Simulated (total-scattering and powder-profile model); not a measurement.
# Pair distribution function of RbBr

RbBr (space group Fm3̄m, No. 225), a = 6.854 Å. G(r) = 4πr(ρ(r) − ρ₀) was simulated for X-rays from the atoms' positions and thermal motion, cut at Q = 25 Å⁻¹ as a measurement would be.

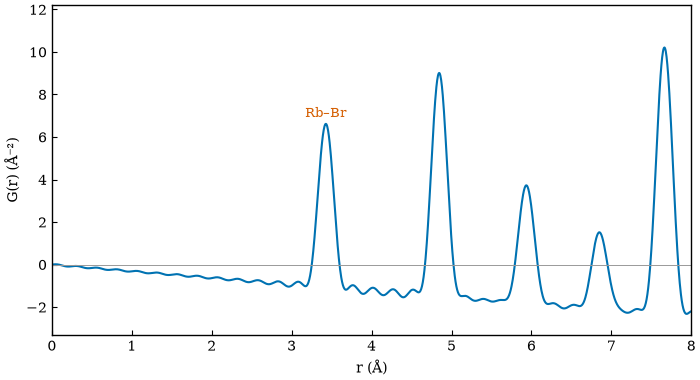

The first peak, at 3.43 Å, comes from Rb–Br pairs: in the structure Rb has six Br neighbours at 3.43 Å. Next come Br–Br pairs at 4.85 Å and Rb–Rb pairs at 4.85 Å. Below the first distance there are no pairs, so G(r) falls along −4πρ₀r, here with ρ₀ = 0.025 atoms/Å³; the ripples on that line and between the peaks come from the cut at Q = 25 Å⁻¹.
